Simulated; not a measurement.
**Run report: LuCo₃B₂, single-point calculation**

System: LuCo₃B₂ (P6/mmm, 6 atoms in the cell).
Method: DFT PBEsol, scalar-relativistic, plane waves, PAW, spin-polarised.

The structure derives from an entry of the Crystallography Open Database.

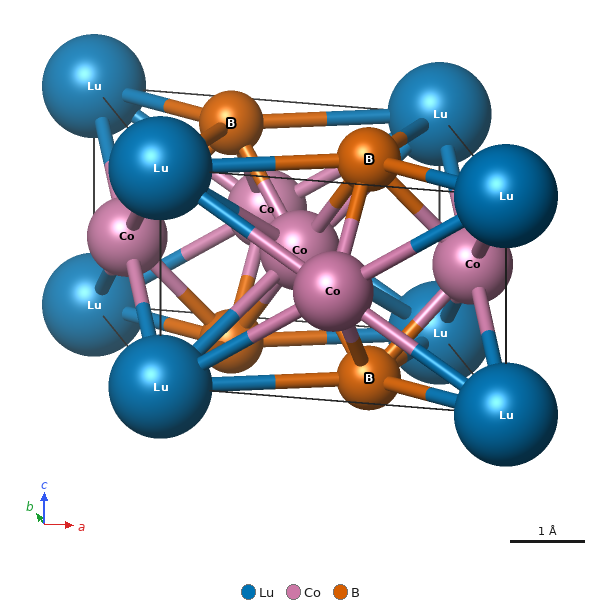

Fig. 1: The input geometry (ball-and-stick view of the cell of the calculation, seen slightly off an axis). An atom can appear more than once, as a periodic image.

### Input file
```yaml
crystal:
  lattice:
    - [4.97547631, 0.0, 0.0]
    - [-2.48773815, 4.30888888, 0.0]
    - [0.0, 0.0, 3.0450838]
  atoms:
    - { symbol: Lu, position: [0.0, 0.0, 0.0] }
    - { symbol: Co, position: [0.5, 0.0, 0.5], spin: 1.5 }
    - { symbol: Co, position: [0.5, 0.5, 0.5], spin: 1.5 }
    - { symbol: Co, position: [0.0, 0.5, 0.5], spin: 1.5 }
    - { symbol: B, position: [0.3333333333, 0.6666666667, 0.0] }
    - { symbol: B, position: [0.6666666667, 0.3333333333, 0.0] }
basis:
  ecutwfc: 420
kpoints:
  mp_grid: { grid: [6, 6, 6] }
hamiltonian:
  xc: pbesol
scf:
  occupations: { method: gaussian, width: 0.1 }
  lower_state_search: "off"
output:
  forces: true
  stress: true
  eigenvalues: true
  populations: true
magnetization:
  spin_polarized: true
```

Launched with:
```bash
dft run input.yaml --threads 8 --pin off --max-ram 14336MiB --backend cpu --events-out ev --progress --plain --runs-dir out
```

### Log
```
Lu: projections on atomic orbitals take those of the free atom [Kr 4d10] 4f14 5s2 5p6 5d1 6s2, of charge +0.00 (hamiltonian.pseudopotentials.projection_atoms); the dataset's partial waves leave at most 5.1e-5 of an orbital's norm unspanned inside its sphere
Engine: dft, aarch64-unknown-linux-gnu
Pseudopotentials: kind: paw
Pseudopotential: Lu, paw, valence charge 25, recommended cutoff 420 eV (normal), Lu.paw
Pseudopotential: Co, paw, valence charge 17, recommended cutoff 420 eV (normal), Co.paw
Pseudopotential: B, paw, valence charge 3, recommended cutoff 420 eV (normal), B.paw
Functional definition: PBEsol
  exchange = pbesol_x
  correlation = pbesol_c
Crystal: 6 atoms, lattice volume = 65.283 Å³
Basis set: ecut = 420 eV, 1289 PW (Γ), exchange–correlation on 72×72×48 points (8 copies of the dense FFT grid, shifted against one another)
Bands: 52, of which v1, the nominal top of the filled ones, is band 41 counted from 1 (40 counted from 0)
Symmetry: 24 space group operations
Space group: P6/mmm (ITA 191), of the structure as read, at distance tolerance 4.0e-5 Å
Magnetic group: BNS 191.233 (UNI 1463), of the structure as read, at distance tolerance 4.0e-5 Å
k-points: 28 of 216
Non-local potential: Lu, projectors of the file, l = 0: 3, l = 1: 2, l = 2: 2, l = 3: 3
Non-local potential: Co, projectors of the file, l = 0: 3, l = 1: 2, l = 2: 3, l = 3: 1
Non-local potential: B, projectors of the file, l = 0: 2, l = 1: 2, l = 2: 1
PAW form: soft (Blöchl's): semilocal exchange-correlation on the pseudo side does not see the compensation charge
PAW frozen core: Lu, regenerated for the run's functional, and the local potential with it (the file was generated under x = pbe(κ = 0.804, μ = 0.2195149727645171), c = pbe(β = 0.06672455060314922))
PAW frozen core: Co, regenerated for the run's functional, and the local potential with it (the file was generated under x = pbe(κ = 0.804, μ = 0.2195149727645171), c = pbe(β = 0.06672455060314922))
PAW frozen core: B, regenerated for the run's functional, and the local potential with it (the file was generated under x = pbe(κ = 0.804, μ = 0.2195149727645171), c = pbe(β = 0.06672455060314922))
PAW one-centre angular grid: Lu, 590 points (default); XC on 64 Gauss nodes
PAW one-centre angular grid: Co, 590 points (default); XC on 64 Gauss nodes
PAW one-centre angular grid: B, 110 points (default); XC on 64 Gauss nodes
Initial density: superposition of atomic densities (chi_scale 0.1, normalization cell, long waves kept (reshape's long-wave potential 0.00 eV rms))
Starting moments: Σ|m| = 4.5 μB on 3 of 6 sites
Initial wavefunctions: pseudopotential atomic-orbital guess
Functional: x = pbesol(κ = 0.804, μ = 0.12345679012345678), c = pbesol(β = 0.046)
SCF iter   1: F=—  HF=-30201.391876 eV  |F-HF|=—  |Δ(HF+E_count)|=         —  Δρ=1.71e-1 (↑1.71e-1 ↓8.40e-2)  dr2=2.73e1  dr2_m=1.51e0  M=2.245 μB ∫|m|=2.929 μB  β_m=0.30  ethr=3.10e-3  ⟨swp⟩=5.9  Hψ=12458  notcnv=0  defer=3
preconditioner: auto → Kerker (q_TF=auto, 2.834 Å⁻¹)  [metal: Δε(μ)=0.008 eV  Ē_g=10.087 eV  σ=0.100 eV  W_gap=0.05  n_scr=26 (ndim 8)  ℏωp=34.4 eV  f_vac=0.000  D(μ)=7.25/eV (n_scr^D=112)]
spin=Collinear: Kerker preconditioning applied to the charge; magnetization (m = ρ↑ − ρ↓) channel mixes plain (no charge-response kernel on spin).
SCF iter   2: F=—  HF=-30199.200453 eV  |F-HF|=—  |Δ(HF+E_count)|=    2.19e0  Δρ=1.09e-1 (↑3.13e-2 ↓1.09e-1)  dr2=3.63e0  dr2_m=2.54e0  M=1.230 μB ∫|m|=2.077 μB  β_m=0.30  ethr=3.10e-3  ⟨swp⟩=3.8  Hψ=7218  notcnv=0  defer=236
SCF iter   3: F=—  HF=-30198.899126 eV  |F-HF|=—  |Δ(HF+E_count)|=   3.01e-1  Δρ=5.41e-2 (↑5.41e-2 ↓4.48e-2)  dr2=2.65e-1  dr2_m=1.36e0  M=1.232 μB ∫|m|=2.034 μB  β_m=0.30  ethr=3.10e-3  ⟨swp⟩=3.0  Hψ=5771  notcnv=0  defer=250
SCF iter   4: F=—  HF=-30199.089611 eV  |F-HF|=—  |Δ(HF+E_count)|=   1.90e-1  Δρ=5.89e-2 (↑2.58e-2 ↓5.89e-2)  dr2=7.39e-1  dr2_m=1.03e0  M=1.051 μB ∫|m|=1.771 μB  β_m=0.30  ethr=3.23e-4  ⟨swp⟩=3.0  Hψ=6423  notcnv=0  defer=250
SCF iter   5: F=—  HF=-30199.063440 eV  |F-HF|=—  |Δ(HF+E_count)|=   2.62e-2  Δρ=3.95e-2 (↑2.88e-2 ↓3.95e-2)  dr2=1.24e-1  dr2_m=6.93e-1  M=0.946 μB ∫|m|=1.625 μB  β_m=0.30  ethr=3.23e-4  ⟨swp⟩=2.1  Hψ=4203  notcnv=0  defer=250
SCF iter   6: F=—  HF=-30199.080303 eV  |F-HF|=—  |Δ(HF+E_count)|=   1.69e-2  Δρ=3.07e-2 (↑3.07e-2 ↓2.70e-2)  dr2=7.53e-3  dr2_m=4.96e-1  M=0.843 μB ∫|m|=1.483 μB  β_m=0.30  ethr=1.51e-4  ⟨swp⟩=2.1  Hψ=4798  notcnv=0  defer=250
SCF iter   7: F=—  HF=-30199.114140 eV  |F-HF|=—  |Δ(HF+E_count)|=   3.38e-2  Δρ=2.73e-2 (↑2.73e-2 ↓2.29e-2)  dr2=7.15e-3  dr2_m=3.76e-1  M=0.738 μB ∫|m|=1.339 μB  β_m=0.30  ethr=9.18e-6  ⟨swp⟩=2.2  Hψ=5243  notcnv=0  defer=250
SCF iter   8: F=—  HF=-30199.143944 eV  |F-HF|=—  |Δ(HF+E_count)|=   2.98e-2  Δρ=2.43e-2 (↑2.43e-2 ↓1.99e-2)  dr2=1.02e-2  dr2_m=2.92e-1  M=0.642 μB ∫|m|=1.204 μB  β_m=0.30  ethr=8.72e-6  ⟨swp⟩=2.0  Hψ=5182  notcnv=0  defer=250
SCF iter   9: F=—  HF=-30199.161238 eV  |F-HF|=—  |Δ(HF+E_count)|=   1.73e-2  Δρ=2.06e-2 (↑2.06e-2 ↓1.95e-2)  dr2=5.80e-4  dr2_m=2.41e-1  M=0.541 μB ∫|m|=1.067 μB  β_m=0.30  ethr=8.72e-6  ⟨swp⟩=2.1  Hψ=4628  notcnv=0  defer=259
Mixer restart at iter 9: flushing history
spin-set hold released at iteration 9 (site moments contracting): the magnetisation degrees of freedom join the quasi-Newton model from the next iteration; the mixer history was flushed
SCF iter  10: F=—  HF=-30199.176634 eV  |F-HF|=—  |Δ(HF+E_count)|=   1.54e-2  Δρ=1.83e-2 (↑1.82e-2 ↓1.83e-2)  dr2=1.97e-4  dr2_m=1.99e-1  M=0.452 μB ∫|m|=0.942 μB  β_m=0.24  ethr=7.07e-7  ⟨swp⟩=2.5  Hψ=5127  notcnv=0  defer=259
SCF iter  11: F=—  HF=-30199.218400 eV  |F-HF|=—  |Δ(HF+E_count)|=   4.18e-2  Δρ=1.34e-2 (↑1.34e-2 ↓6.91e-3)  dr2=1.83e-2  dr2_m=6.13e-2  M=0.236 μB ∫|m|=0.559 μB  β_m=0.43  ethr=2.40e-7  ⟨swp⟩=3.6  Hψ=7621  notcnv=0  defer=259
SCF iter  12: F=—  HF=-30199.233106 eV  |F-HF|=—  |Δ(HF+E_count)|=   1.47e-2  Δρ=4.66e-3 (↑4.66e-3 ↓3.24e-3)  dr2=1.23e-3  dr2_m=9.17e-3  M=-0.070 μB ∫|m|=0.073 μB  β_m=0.47  ethr=2.40e-7  ⟨swp⟩=3.7  Hψ=7643  notcnv=0  defer=259
SCF iter  13: F=—  HF=-30199.235737 eV  |F-HF|=—  |Δ(HF+E_count)|=   2.63e-3  Δρ=1.18e-3 (↑1.15e-3 ↓1.18e-3)  dr2=1.26e-3  dr2_m=4.38e-4  M=0.001 μB ∫|m|=0.075 μB  β_m=0.73  ethr=2.40e-7  ⟨swp⟩=2.6  Hψ=5806  notcnv=0  defer=255
SCF iter  14: F=—  HF=-30199.236721 eV  |F-HF|=—  |Δ(HF+E_count)|=   9.84e-4  Δρ=6.58e-4 (↑4.83e-4 ↓6.58e-4)  dr2=2.17e-4  dr2_m=8.93e-5  M=-0.007 μB ∫|m|=0.010 μB  β_m=0.61  ethr=2.40e-7  ⟨swp⟩=2.7  Hψ=5495  notcnv=0  defer=255
SCF iter  15: F=—  HF=-30199.236737 eV  |F-HF|=—  |Δ(HF+E_count)|=   1.60e-5  Δρ=7.75e-4 (↑3.89e-4 ↓7.75e-4)  dr2=5.41e-4  dr2_m=4.77e-5  M=-0.006 μB ∫|m|=0.007 μB  β_m=0.59  ethr=2.40e-7  ⟨swp⟩=2.6  Hψ=4734  notcnv=0  defer=255
SCF iter  16: F=—  HF=-30199.236717 eV  |F-HF|=—  |Δ(HF+E_count)|=   2.05e-5  Δρ=4.74e-4 (↑3.09e-4 ↓4.74e-4)  dr2=2.51e-4  dr2_m=1.39e-5  M=-0.003 μB ∫|m|=0.004 μB  β_m=0.79  ethr=2.40e-7  ⟨swp⟩=2.0  Hψ=3368  notcnv=0  defer=255
SCF iter  17: F=—  HF=-30199.236699 eV  |F-HF|=—  |Δ(HF+E_count)|=   1.72e-5  Δρ=3.83e-5 (↑3.40e-5 ↓3.83e-5)  dr2=1.29e-7  dr2_m=6.91e-7  M=0.000 μB ∫|m|=0.003 μB  β_m=0.85  ethr=2.40e-7  ⟨swp⟩=2.0  Hψ=3481  notcnv=0  defer=255
SCF iter  18: F=—  HF=-30199.236715 eV  |F-HF|=—  |Δ(HF+E_count)|=   1.60e-5  Δρ=4.54e-5 (↑2.85e-5 ↓4.54e-5)  dr2=2.11e-6  dr2_m=1.06e-7  M=0.000 μB ∫|m|=0.001 μB  β_m=0.85  ethr=1.22e-10  ⟨swp⟩=13.9  Hψ=19697  notcnv=0
SCF iter  19: F=—  HF=-30199.236715 eV  |F-HF|=—  |Δ(HF+E_count)|=   4.33e-8  Δρ=1.30e-5 (↑6.75e-6 ↓1.30e-5)  dr2=1.73e-7  dr2_m=9.28e-9  M=0.000 μB ∫|m|=0.000 μB  β_m=0.92  ethr=1.57e-10  ⟨swp⟩=2.1  Hψ=4979  notcnv=0
iter 20 did not close the SCF: its close was put off for a magnetic moment that had not settled (scf_convergence_deferred on its scf_iter line)
SCF iter  20: F=-30199.236715 eV  HF=-30199.236715 eV  |F-HF|=3.99e-9  |Δ(HF+E_count)|=   1.41e-8  Δρ=1.92e-6 (↑1.92e-6 ↓1.71e-6)  dr2=5.26e-9  dr2_m=1.47e-10  M=-0.000 μB ∫|m|=0.000 μB  β_m=0.96  ethr=1.22e-10  ⟨swp⟩=5.3  Hψ=11298  notcnv=0
SCF iter  21: F=-30199.236715 eV  HF=-30199.236715 eV  |F-HF|=2.85e-9  |Δ(HF+E_count)|=  9.09e-11  Δρ=1.36e-6 (↑1.36e-6 ↓1.17e-6)  dr2=2.92e-9  dr2_m=1.51e-11  M=0.000 μB ∫|m|=0.000 μB  ethr=6.41e-12  ⟨swp⟩=2.7  Hψ=8586  notcnv=0
WARN: the starting moments were not kept: the SCF closed with an absolute magnetisation of 7.2e-6 μB, where they sum to 4.5 μB in size (3 sites). That is at most 0.1 of that sum. Measured as dr2_m measures the in/out step, that magnetisation stands 1.8e-11 eV from none, at or under the dr2_threshold of 1.0e-7 eV: it is no larger than a step whose dr2_m would equal this threshold. The system may hold no moment; this SCF shows only that its start led to no more than that. To try another start: raise the starting moments (crystal.atoms[].spin, magnetization.per_species, magnetization.initial_magnetization, or on a non-collinear deck that types none of these the spinor_matrix: blocks that start its atoms; where the total moment is fixed, keep their sum and leave initial_magnetization as it is; typed ones take the place of any that the run laid by itself, positive ones on a crystal's lanthanoids without a Hubbard term where scf.initial_density.shell_occupations: [] is typed) or, if the notice of its spin-set hold's release reads "site moments contracting" or "site moments show no strong build", lengthen the hold (scf.mixing.spin_hold: { on: { confirm: 4 } }). Each may lead to a state that holds a moment. A second SCF, from the converged charge density, with the starting moments and any scf.initial_density.shell_occupations laid on it anew, would have followed, and was not run: the deck does not ask for one (magnetization.retry_lost_moments is false, the default). To let it run, set magnetization.retry_lost_moments: true and run the deck again, where that key's refused combinations let it; where memory then withholds it, that run's warning says so.
SCF 1 converged in 21 iterations: F = -30199.236715 eV  dr2 = 2.92e-9
  greatest PAW one-centre occupation: 1.000 electrons in one spin orbital (limit 2), on the Co atom at site 3 (counted from 0), in its partial waves of l = 0
```

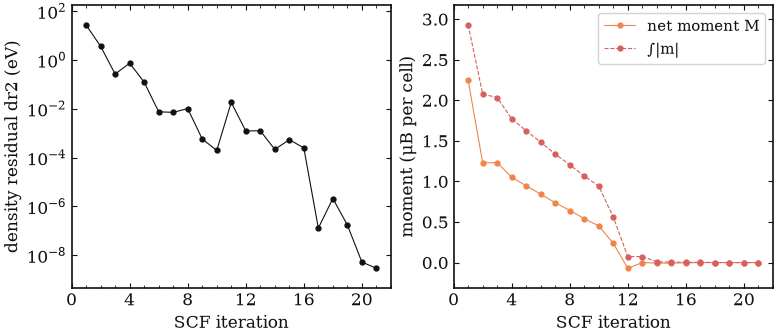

Fig. 2: Convergence of the self-consistent field: density residual dr2 and magnetic moment against the SCF iteration. The residual falls unevenly and jumps up by a factor of two or more 4 times on the way down. The net moment goes from 2.2 to 0.0 μB per cell, and ∫|m| falls to zero.

```
SCF converged after 21 iterations
Magnetization: 0.0000 μB (41.0000 up, 41.0000 down)
Absolute magnetization: 0.0000 μB (∫|ρ↑−ρ↓|, with the PAW one-centre terms)
Spin contamination: 0.0000 ħ² per cell (⟨S²⟩ above its minimum at these occupations)
Per-site moments (μB) at R_I (Å): [(-5.84504408882878e-7, 1.1849444420533028), (1.3212203178780054e-6, 0.8634050575678709), (1.3212203183821126e-6, 0.8634050575678711), (1.3212203184452316e-6, 0.8634050575678709), (-1.721183505933694e-7, 0.8634050575678709), (-1.7211835064293375e-7, 0.8634050575678709)]
Free energy (F): -30199.236715 eV
Harris-Foulkes:  -30199.236715 eV  (|F-HF|=2.85e-9)
Internal energy: -30199.222953 eV  (E = F + TS)
E sigma→0 (E₀):  -30199.229834 eV
Entropy (-TS):   -0.013763 eV (-2.294 meV/atom)
Fermi energy:    17.365194 eV
--- Per-component energies (eV) ---
  E_band       = -605.459774
  E_kinetic    = 1886.057767
  E_local      = -15291.963442  (includes V_loc(G=0)·N_el)
  E_nonlocal   = 1965.968432
  E_hartree    = 6451.857668
  E_xc         = -758.202739
  E_vxc        = -953.327248  (∫ρ·V_xc dr)
  E_paw        = -11852.118503  (= ΣΔE_a)
  E_vpaw       = -1115.916788  (= ΣTr[D̂ρ^β])
  E_aug_tail   = 0.000165  (compensation charges beyond the density's cutoff)
  E_ewald      = -12602.609149
  E_core_change = 1.786847  (= ΣΔE_core)
  E_smearing   = -0.013763  (= −TS)
  E_closure    = -0.000000  (closes the sum)
  Σ components = -30199.236715   (vs F -30199.236715, Δ=0.00e0)
--- Forces (eV/Å), atoms counted from 1 ---
  atom   1  Lu     0.00000000    -0.00000000     0.00000000
  atom   2  Co    -0.00000000    -0.00000000     0.00000000
  atom   3  Co     0.00000000    -0.00000000     0.00000000
  atom   4  Co    -0.00000000    -0.00000000     0.00000000
  atom   5  B     -0.00000000     0.00000000     0.00000000
  atom   6  B      0.00000000    -0.00000000     0.00000000
  max |Σ_I F_I| component: 4.63e-17 eV/Å
--- Stress (GPa, compression-positive) ---
      -11.519830       0.000000       0.000000
        0.000000     -11.519830       0.000000
        0.000000       0.000000     -12.719839
  P = ⅓ Tr σ = -11.9198 GPa (-119.198 kbar)
--- Band table (eV; the first three rows and the last of 56) ---
  k-point 0 ↑: bands = ["-77.0228", "-76.9938", "-76.9938", "-40.7645", "-40.5618", "-40.5618", "-40.4847", "-40.4558", "-40.4558", "-40.2216", "-40.2216", "-40.1455", "-37.7632", "-8.5022", "-8.5022", "-8.1817", "6.4910", "11.5427", "11.8570", "11.8570", "13.2107", "13.2797", "13.3648", "13.3648", "13.4558", "13.4760", "13.4760", "13.4859", "13.5819", "13.9338", "14.9777", "14.9777", "15.7109", "15.7109", "16.6943", "16.6943", "16.7750", "16.7750", "16.8749", "16.8749", "17.1204", "18.0125", "18.6209", "19.0050", "19.1426", "19.1426", "24.0863", "24.0863", "24.6523", "24.9606", "24.9606", "25.1465"]
  k-point 1 ↑: bands = ["-77.0225", "-76.9935", "-76.9935", "-40.7640", "-40.5613", "-40.5613", "-40.4902", "-40.4608", "-40.4608", "-40.2211", "-40.2211", "-40.1452", "-37.7499", "-8.4769", "-8.4769", "-8.4111", "6.9281", "11.1890", "12.2906", "12.2906", "13.3233", "13.3833", "13.3833", "13.4662", "13.4662", "13.4666", "13.4821", "13.4955", "13.8000", "13.8749", "14.9780", "14.9780", "15.0639", "15.0639", "16.6823", "16.6823", "16.8286", "16.8286", "17.0367", "17.3846", "17.3846", "17.7510", "18.0150", "18.8932", "18.8932", "20.1106", "22.5271", "22.5271", "23.9994", "24.5133", "25.0663", "25.0663"]
  k-point 2 ↑: bands = ["-77.0219", "-76.9930", "-76.9930", "-40.7630", "-40.5603", "-40.5603", "-40.5013", "-40.4709", "-40.4709", "-40.2202", "-40.2202", "-40.1445", "-37.7234", "-8.8451", "-8.4259", "-8.4259", "8.1476", "10.7248", "12.0491", "13.2643", "13.2643", "13.3675", "13.4215", "13.4215", "13.4741", "13.5341", "13.6571", "13.6571", "14.2417", "14.2417", "14.5721", "14.5793", "15.1991", "15.1991", "16.5200", "16.5200", "16.8763", "16.9077", "16.9394", "16.9394", "17.3361", "17.3361", "18.0199", "18.0418", "18.0418", "22.2010", "22.4727", "22.4727", "22.7512", "24.2061", "24.8869", "24.8869"]
  k-point 27 ↓: bands = ["-77.0071", "-77.0071", "-76.9927", "-40.6580", "-40.6580", "-40.5488", "-40.4911", "-40.4911", "-40.4761", "-40.2313", "-40.1857", "-40.1857", "-37.7106", "-9.0423", "-8.4030", "-8.4030", "10.3313", "10.3313", "11.9706", "11.9706", "12.7656", "13.3372", "13.4302", "13.4302", "13.4563", "13.4563", "13.4569", "13.4742", "14.4234", "14.4234", "14.7380", "14.7380", "15.2007", "15.2610", "16.3853", "16.5662", "16.5662", "16.6095", "16.6095", "16.8915", "16.8915", "17.1202", "17.6475", "18.6332", "21.0697", "21.0697", "21.5149", "21.5149", "23.3722", "24.1877", "24.2782", "24.2782"]
--- Löwdin populations: 6 sites ---
  site symbol       q [e]    m [muB]
     0     Lu     24.8647    -0.0000
     1     Co     16.4228     0.0000
     2     Co     16.4228     0.0000
     3     Co     16.4228     0.0000
     4      B      3.7372    -0.0000
     5      B      3.7372    -0.0000
  spilling = 0.004784 (of n_electrons = 82.000000)
```

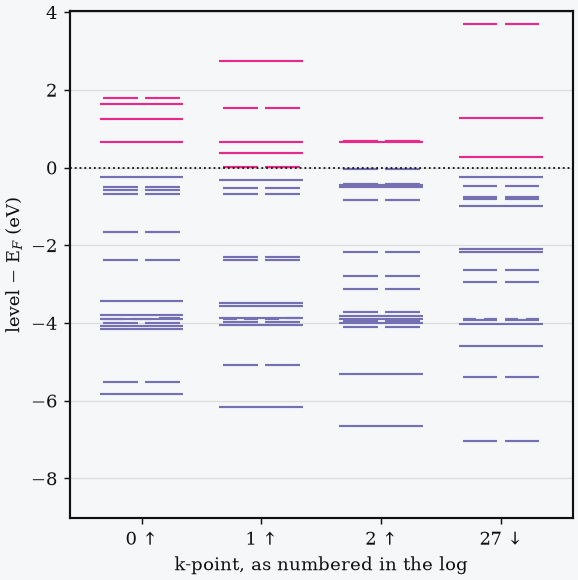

Fig. 3: Kohn–Sham levels near the Fermi level (dotted) at the few k-points that the log prints; levels within 0.02 eV of each other stand side by side. The system is metallic on the full mesh.

### Summary

| quantity | value |
| --- | --- |
| outcome | converged |
| space group (tolerance 0.01 Å) | P6/mmm (191) |
| electrons treated | 82 |
| free energy | −30199.2367 eV |
| Fermi energy | 17.365 eV |
| gap on the k-point mesh | none (metallic) |
| net moment of the cell | 0.00 μB |
| integrated absolute moment | 0.00 μB |
| pressure | −11.92 GPa |
| largest force (length of the vector) | under 0.001 eV/Å |
| hardware | 8 threads of Arm Neoverse V2, 24 GiB of memory available, shared host |
| wall time | 5 s (CPU time 34 s) |
| peak memory | 0.58 GiB |

### Notes

The electronic state found may not be the lowest one. Warnings of the run: some starting moments were not kept. The cell is under a tension of 11.9 GPa at this level, so it is not at its equilibrium volume.
